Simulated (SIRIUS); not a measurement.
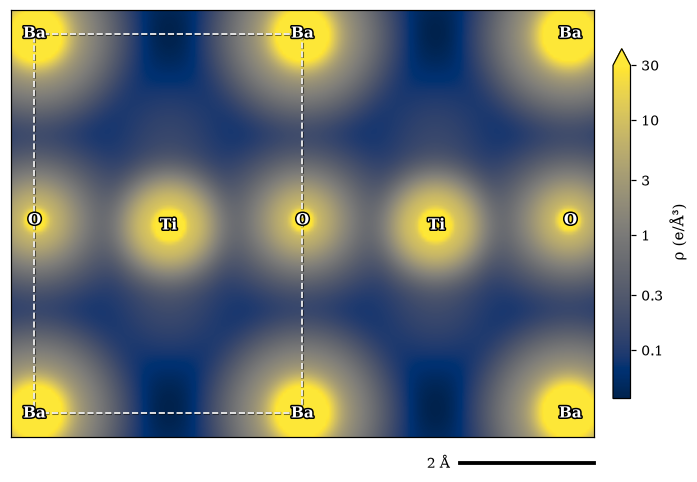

Figure. BaTiO₃. Electron density on the (101̄) plane of the conventional cell.

Space group P4mm; not relaxed (largest force 0.4 eV/Å).

These are results of Kohn-Sham DFT of a periodic cell, PBEsol, all-electron FP-LAPW (SIRIUS 7.12.0), not measurements.

```xyz
5
Lattice="3.9998 0.0000 0.0000 0.0000 3.9998 0.0000 0.0000 0.0000 4.0180" Properties=species:S:1:pos:R:3 pbc="T T T"
Ba    0.0000    0.0000    0.0000
Ti    1.9999    1.9999    1.9688
O     0.0000    1.9999    2.0773
O     1.9999    0.0000    2.0773
O     1.9999    1.9999    0.0763
```

Read the bonding off the picture.

Atoms in the plane: Ba, Ti and O. Ba–O (2.79 Å): ρ at the midpoint is about 0.21 e/Å³. Ti–O (2.00 Å): the density is about 0.63 e/Å³ at the midpoint. Ba–O (2.88 Å): ρ at the midpoint is about 0.18 e/Å³. Between the atoms the lowest density in this plane is 0.04 e/Å³.

A run of the PBEsol single point behind this (5 atoms in its input) needed 18 min on one thread of Intel Xeon 6975P-C (Granite Rapids). The host was shared, so the time is rough.
